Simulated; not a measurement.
# I_S (0) in a 56-atom cell of SrAl2S4 (Cccm), part 2 of 2

How does the lattice of SrAl2S4 (Cccm) respond to I_S at charge 0, and which states lie at the filling edge? The model is a cell of 56 host atoms with 1 S taken out and 1 I put in.

Plane-wave PAW DFT, PBEsol; relaxation and single points of a defect supercell.

So far: Set-up; Relaxation, PBEsol.

### 2. Relaxation, PBEsol (continued)

Level of this step: plane-wave PAW DFT, PBEsol; relaxation of all atoms of a defect supercell.

The steps of the relaxation:

```csv
step,energy less that of the first step (eV),largest force component (eV/Å)
1,0.0000,6.4292
2,-2.1817,1.3075
3,-2.5199,0.4049
4,-2.6203,0.3571
5,-2.6650,0.3127
6,-2.6918,0.0931
7,-2.7154,0.1656
8,-2.7242,0.1533
9,-2.7338,0.0689
10,-2.7385,0.0572
11,-2.7402,0.0258
12,-2.7406,0.0235
13,-2.7411,0.0093
```

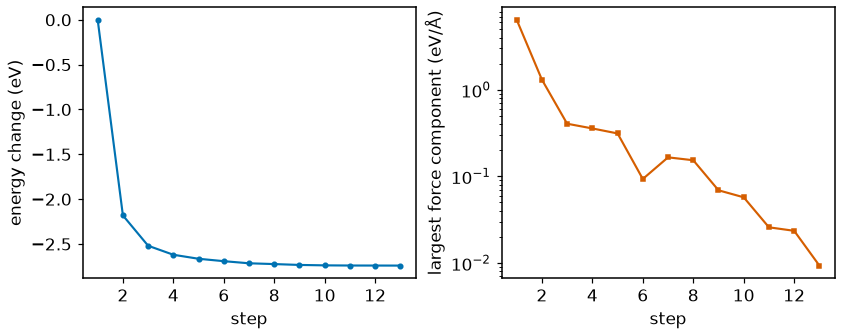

Energy and largest force along the relaxation.

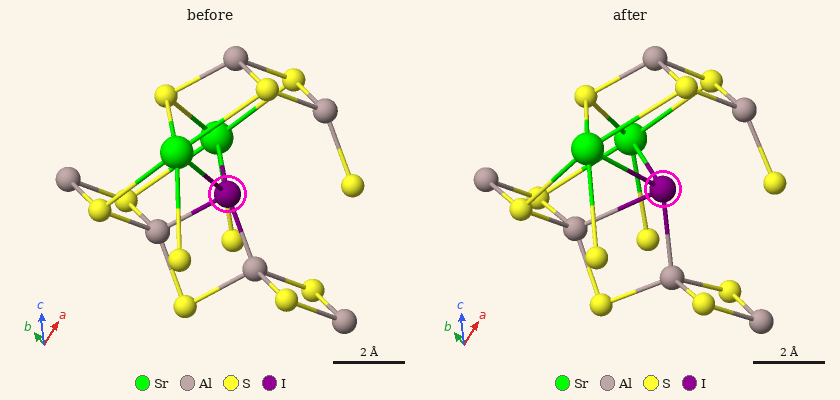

Before and after: the atoms that start within 5 Å of the centre. I26, which moves most, is ringed if it is among them.

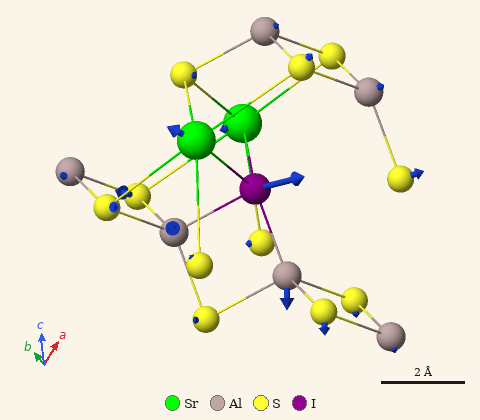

Displacements in the relaxation from the typed sites near the centre, exaggerated, the mean shift taken out; the longest in the cell stands for 0.68 Å.

The atoms that moved most (Å, from the sites as typed, ahead of the random displacement, the mean shift of all atoms taken out):

```csv
atom,dx,dy,dz,length
I26,-0.465,0.388,-0.301,0.677
Al10,0.087,-0.009,0.293,0.305
S46,0.232,-0.068,0.184,0.304
Al13,-0.123,-0.257,-0.032,0.287
Sr6,0.209,0.019,-0.125,0.244
S31,-0.129,0.123,0.018,0.179
S53,-0.080,-0.139,-0.038,0.165
S56,-0.036,0.010,0.141,0.145
```

The largest force component ends at 0.0093 eV/Å, within the tolerance of 0.02 eV/Å. The energy fell by 2.74 eV, counted from the randomly displaced start.

Neighbours of I26 at the end:

```csv
atom,distance (Å)
Al13,2.572
Al10,3.008
Sr6,3.219
S31,3.219
Al12,3.264
S30,3.476
Sr2,3.502
S54,3.505
```

### 3. Single point on the relaxed structure

The relaxed structure is kept and the sampling changed to a 2×2×2 shifted mesh. This run also reports how far each state near the gap is spread, and the spin density at the nuclei.

The sampling is now a 2×2×2 shifted mesh.

q0_M1.point/input.yaml reads:

```yaml
crystal:
  checkpoint: "../q0_M1.relax.run"
  host: checkpoint
basis:
  ecutwfc: 420
  xc_grid: 2
hamiltonian:
  xc: pbesol
kpoints:
  mp_grid: { grid: [2, 2, 2], shift: [0.5, 0.5, 0.5] }
magnetization:
  spin_polarized: true
  initial_magnetization: 1
  spin_locking: { lock_magnetization: hard }
scf:
  occupations: { method: fermi_dirac, width: 0.01 }
  max_iter: 80
output:
  forces: true
  eigenvalues: true
  charged_corrections:
    epsilon: [5.15, 4.65, 4.64]
    static_epsilon: [9.32, 8.46, 7.92]
    defect_position: [0.323636, 0.676364, 0.591067]
  eigenstates: { localisation: true }
  populations: true
  efg: {}
  band_densities: [{ bands: [v1, v1] }, { bands: [c1, c1] }]
  write_density: true
  write_potential: true
  volumetric_format: npy
checkpoint:
  read: "../q0_M1.relax.run"
  write: "../q0_M1.point.run"
  compress: false
  write_wavefunctions: false
  write_every: 100000
```

Command:

```sh
$ dft run input.yaml --threads 4 --pin off --max-ram 7536MiB --backend cpu --events-out ev --progress --plain --runs-dir out
```

Numbers of over 12 decimals in the logs are rounded to 6 here.

The log of the run:

```text
[...]
crystal.checkpoint: the structure is that of <dir>, a `relax` run, at its step 13: its result, under pbesol at a charge of 0 e; 56 atoms read, 0 with a starting moment; crystal.structure_sha256 for this input is
Sr, I: output.efg is read without spin–orbit coupling, which moves field gradients at and beside such atoms by some per cent and up to a factor of two; PAW files take it under magnetization.noncollinear and magnetization.spin_orbit
[...]
Crystal: 56 atoms, lattice volume = 1277.713 Å³
Basis set: ecut = 420 eV, 24919 PW (Γ), exchange–correlation on 200×162×160 points (8 copies of the dense FFT grid, shifted against one another)
Bands: 222, of which v1, the nominal top of the filled ones, is band 166 counted from 1 (165 counted from 0)
Symmetry: 1 space group operations
[...]
k-points: 4 of 8 (time reversal used)
[...]
Stability of the state it starts from, as read at its close in the collinear treatment: not read negative (Ritz values of 1 − χ₀K, real part plus size of imaginary part, from 1.0 to 2.0, by its mixing steps under no symmetry); [...]
Starting moments: Σ|m| = 1 μB on 56 of 56 sites; this step starts from the density that it was given
[...]
iter 1 solved again at ethr=6.81e-7 eV; its pass at ethr=3.10e-3 eV (dr2=2.25e-3 eV) is discarded
[...]
SCF iter   6: F=-71273.794852 eV  HF=-71273.794852 eV  |F-HF|=4.75e-8  |Δ(HF+E_count)|=   3.63e-7  Δρ=4.80e-7 (↑4.80e-7 ↓4.79e-7)  dr2=2.81e-8  dr2_m=2.59e-10  M=1.000 μB ∫|m|=1.051 μB  ethr=3.02e-11  ⟨swp⟩=17.1  Hψ=15465  notcnv=0
SCF 1 converged in 6 iterations: F = -71273.794852 eV  dr2 = 2.81e-8
[...]
SCF converged after 6 iterations
[...]
Magnetization: 1.0000 μB (166.0000 up, 165.0000 down)
Absolute magnetization: 1.0507 μB (∫|ρ↑−ρ↓|, with the PAW one-centre terms)
[...]
Per-site moments (μB) at R_I (Å): [(0.00142801, 1.253771), (0.026727, 1.261235), (0.000860549, 1.251340), [... 53 left out ...]
Free energy (F): -71273.794852 eV
[...]
Internal energy: -71273.794852 eV  (E = F + TS)
E sigma→0 (E₀):  -71273.794852 eV
Fermi energy:    7.895757 (↑ 8.058130, ↓ 6.396755) eV
[...]
--- Forces (eV/Å), atoms counted from 1 ---
  atom   1  Sr    -0.00523036    -0.00301453     0.00134165
  atom   2  Sr     0.00060551     0.00645967    -0.02381090
  [... 3 atoms left out ...]
  atom   6  Sr     0.00151607     0.00202293     0.00301397
  [... 3 atoms left out ...]
  atom  10  Al     0.03410125     0.01200219    -0.00145720
  [... 1 atom left out ...]
  atom  12  Al     0.01164502     0.01234288    -0.00013211
  atom  13  Al    -0.02226249    -0.00769671    -0.00114144
  [... 12 atoms left out ...]
  atom  26  I      0.03396222    -0.01307590     0.00905895
  [... 2 atoms left out ...]
  atom  29  S     -0.03289164     0.01406399    -0.00475669
  atom  30  S     -0.00634609    -0.00453035    -0.00665496
  atom  31  S     -0.03171974    -0.00530588    -0.00920309
  [... 24 atoms left out ...]
  atom  56  S     -0.02504660    -0.01449228    -0.03025634
  max |Σ_I F_I| component: 1.52e-5 eV/Å
--- PAW observables at the nuclei: V_zz in 10²¹ V/m², potentials from the cell's mean, atoms counted from 1 ---
  [... 2 lines on atoms farther from the defect left out ...]
  atom   2  Sr V_zz =    +3.967623   η = 0.1888   by run symmetry: allowed
            electrostatic potential = -5506.365072 V   contact ρ = 400379.969511 e/Å³   contact ρ_s (e/Å³): all electrons +0.099780, valence +0.097998
  [... 6 lines on atoms farther from the defect left out ...]
  atom   6  Sr V_zz =    +3.765816   η = 0.4561   by run symmetry: allowed
[...]
atom  10  Al V_zz =    +1.920026   η = 0.4056   by run symmetry: allowed
[...]
atom  12  Al V_zz =    -1.338153   η = 0.2287   by run symmetry: allowed
[...]
atom  13  Al V_zz =    +2.537045   η = 0.4464   by run symmetry: allowed
[...]
atom  26  I  V_zz =   +28.040927   η = 0.1832   by run symmetry: allowed
[...]
atom  29  S  V_zz =    -6.122841   η = 0.3783   by run symmetry: allowed
[...]
atom  30  S  V_zz =    -4.933642   η = 0.5754   by run symmetry: allowed
[...]
atom  31  S  V_zz =    -4.501523   η = 0.8997   by run symmetry: allowed
[...]
atom  56  S  V_zz =    -5.356936   η = 0.1832   by run symmetry: allowed
[...]
--- Band table (eV; the first three rows and the last of 8) ---
[...]
[... further k-points left out ...]
--- Löwdin populations: 56 sites ---
  site symbol       q [e]    m [muB]
     0     Sr      8.3203     0.0011
     1     Sr      8.3177     0.0034
  [... 3 atoms left out ...]
     5     Sr      8.3336     0.0002
  [... 3 atoms left out ...]
     9     Al      2.7995     0.5378
  [... 1 atom left out ...]
    11     Al      2.4929     0.0105
    12     Al      2.5390     0.0146
  [... 12 atoms left out ...]
    25      I     17.0161     0.0750
  [... 2 atoms left out ...]
    28      S      6.5223     0.0302
    29      S      6.5854     0.0002
    30      S      6.5942     0.0058
  [... 24 atoms left out ...]
    55      S      6.5752     0.0169
  spilling = 0.012359 (of n_electrons = 331.000000)
--- Band densities, each state counted as filled ---
  window                                       electrons  max residual (eV)  cut levels
  bands: [v1, v1]                    1.000000 + 1.000000             4.4e-4           0
  bands: [c1, c1]                    1.000000 + 1.000000             4.3e-4           0
```

The job ended after 3.3 min (4 threads of Arm Neoverse V1, shared host; peak memory 5.5 GiB).

Under PBEsol at a 2×2×2 shifted mesh the largest force component on this structure is 0.05 eV/Å.

From eigenstates.tsv, first k-point; energies on the run's zero. The participation number counts the atoms that a state is spread over, of 56; bands count from 0.

```csv
spin,band,energy (eV),occupation,participation,largest share on,share
down,159,4.256,1.00,23.8,I26,0.09
down,160,4.396,1.00,32.6,S54,0.07
down,161,4.436,1.00,27.3,S44,0.07
down,162,4.463,1.00,29.3,S33,0.05
down,163,4.510,1.00,26.9,S43,0.06
down,164,4.594,1.00,18.9,S31,0.10
down,165,8.210,0.00,8.8,Al10,0.29
down,166,8.575,0.00,41.0,Sr5,0.06
down,167,8.627,0.00,43.4,Sr6,0.06
down,168,8.721,0.00,44.2,Al19,0.05
down,169,8.757,0.00,37.5,Al13,0.08
up,160,4.388,1.00,32.3,S54,0.07
up,161,4.428,1.00,29.0,S44,0.07
up,162,4.460,1.00,29.3,S52,0.05
up,163,4.507,1.00,26.8,S43,0.06
up,164,4.574,1.00,20.1,S31,0.10
up,165,7.576,1.00,6.3,Al10,0.34
up,166,8.562,0.00,41.0,Sr5,0.06
up,167,8.604,0.00,41.7,Sr6,0.07
up,168,8.702,0.00,48.6,Al13,0.04
up,169,8.731,0.00,44.1,Al13,0.05
up,170,8.765,0.00,51.0,Al9,0.03
```

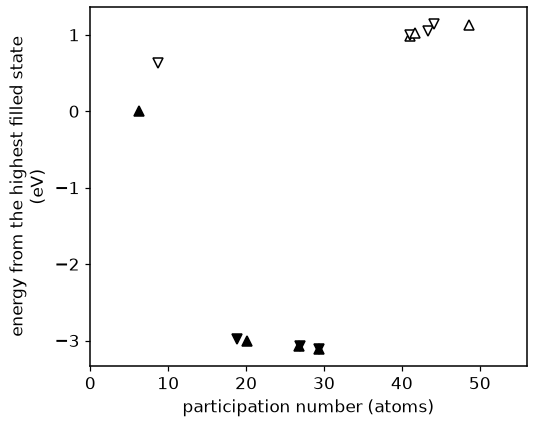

States next to the filling edge at the first k-point: energy against spread. Filled marks are occupied, open marks empty; triangles up and down are the spins.

Under PBEsol at the first k-point of a 2×2×2 shifted mesh, the highest filled state is spin up, spread over 6 of 56 atoms, and the lowest empty one, 0.63 eV above it, is spin down, spread over 9 of 56 atoms.

Löwdin populations of the atoms near the centre, and their excess over far atoms of the same element, which can also hold differences between inequivalent host sites (the log counts sites from 0):

```csv
atom,distance from the centre (Å),electrons,excess
I26,0.68,17.016,-
Al10,2.37,2.800,0.344
Al13,2.51,2.539,0.083
Sr2,3.09,8.318,-0.006
S30,3.25,6.585,0.017
Sr6,3.28,8.334,0.010
S29,3.45,6.522,-0.046
S56,3.65,6.575,0.007
```

The largest moments in the atoms' spheres: Al10 0.14, S46 0.05, I26 0.05, Sr2 0.03, S29 0.02, S56 0.01 μB.

Isotropic hyperfine couplings from the contact spin densities (Fermi contact term with core polarisation, no dipolar part), the largest:

```csv
atom,isotope,distance from the centre (Å),contact spin density (e/Å³),A (MHz)
Al10,27Al,2.37,6.06,1046.5
I26,127I,0.68,2.09,279.5
Al13,27Al,2.51,0.358,61.8
S46,33S,4.04,0.774,39.4
Al20,27Al,5.69,0.125,21.7
Al15,27Al,5.93,0.112,19.3
S31,33S,3.80,0.347,17.6
Al14,27Al,3.88,0.0970,16.8
S29,33S,3.45,0.309,15.7
Al23,27Al,5.62,0.0815,14.1
```

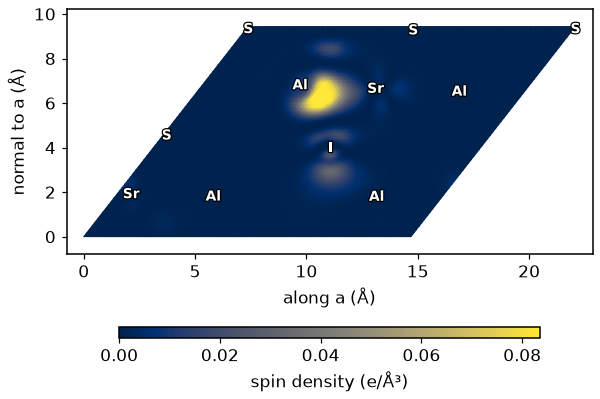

Spin density in the ab plane at fractional z = 0.591, through the centre, with atoms of Sr and Al and I and S within 0.45 Å of it.

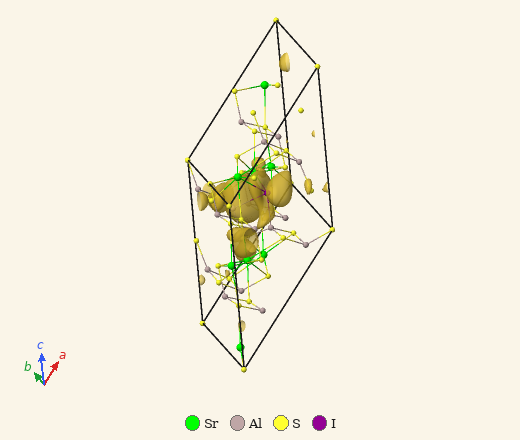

Surface of spin density = 0.0042 e/Å³, which holds about 70 % of the integral of its size. Bonds to atoms that aren't drawn are left out.

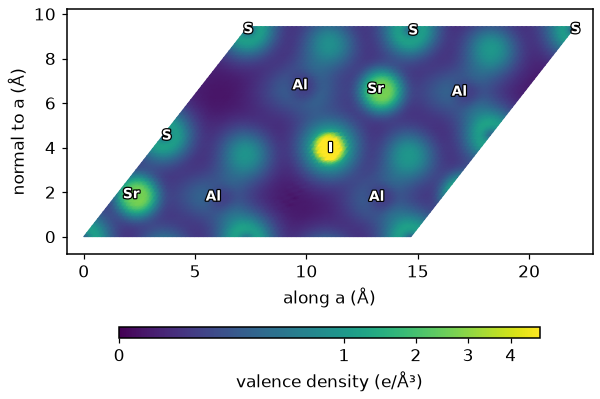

Valence density in the ab plane at fractional z = 0.591, through the centre, with atoms of Sr and Al and I and S within 0.45 Å of it. It is the smooth field of the valence electrons, not physical close to the nuclei. The colour scale is stretched toward low values.

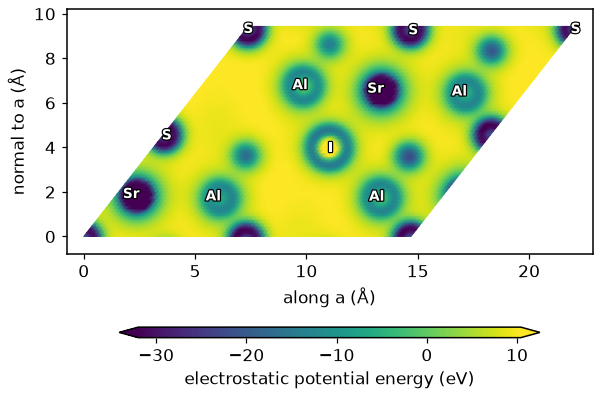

Electrostatic potential energy in the ab plane at fractional z = 0.591, through the centre, with atoms of Sr and Al and I and S within 0.45 Å of it. With pseudopotentials it is smooth inside the atoms' cores, unlike the true potential.

From the caveats of place-levels on the PBEsol run of this state at a 2×2×2 shifted mesh, each cut to its opening words:

- charge 0 (1 μB): its displacements don't fall off away from the defect: farther atoms stand 0.042 Å off the host's places

### 4. Results

```yaml
charge: 0
total_moment: 1.00 μB, locked in the input
energy_gained_in_the_first_finished_relaxation_of_this_state_as_set_up: 2.74 eV, from the randomly displaced start
largest_displacement_from_the_ideal_sites: 0.68 Å
neighbours_of_i26: Al 2.57, Al 3.01, Sr 3.22, S 3.22, Al 3.26, S 3.48, Sr 3.50, S 3.51 Å
move_of_i26_off_its_site: 0.68 Å
highest_filled_state_at_the_first_k_point: spin up, spread over 6 of 56 atoms
lowest_empty_state_at_the_first_k_point: 0.63 eV above it, spin down, spread over 9 of 56 atoms
largest_contact_hyperfine_coupling: 1046 MHz (27Al, Al10)
```

What this shows: At charge 0 the cell relaxes by 2.74 eV from its start (a figure that depends in part on that start) in its first finished relaxation; after the last one (PBEsol) atoms stand up to 0.68 Å from the ideal sites; at the first k-point the highest filled state is spread over 6 of 56 atoms and the lowest empty one lies 0.63 eV above it. place-levels (PBEsol) holds charge 0 at 1 μB, and puts (+1/0) at 3.34 eV above the valence top, with a gap of 3.80 eV. The energy fell by 2.741 eV from the randomly displaced start; against the sites as typed, I26 ends farthest off, by 0.68 Å, once the mean shift is taken out. I26 ends 0.68 Å from where it was put, so the defect's name tells the start alone. What this leaves open: PBEsol makes the gap too small and tends to spread out bound carriers; spin–orbit coupling, which can matter with heavy atoms, is left out.

[Logs are printed without paths, hosts, clocks, repeated set-up lines and the standing remarks that a program may print on its own settings, such as how far it seeks lower states.]

[Hosts, paths, dates, database ids (printed as entryN), source tags and the programs' standing remarks are cut or masked in the printed files.]

[A defect's name tells the site on which it was built; relaxed atoms can leave that site.]

[For some hosts the program warned that the k-mesh of the response run may be too coarse for force constants and the static dielectric constant; such warnings are not shown here.]
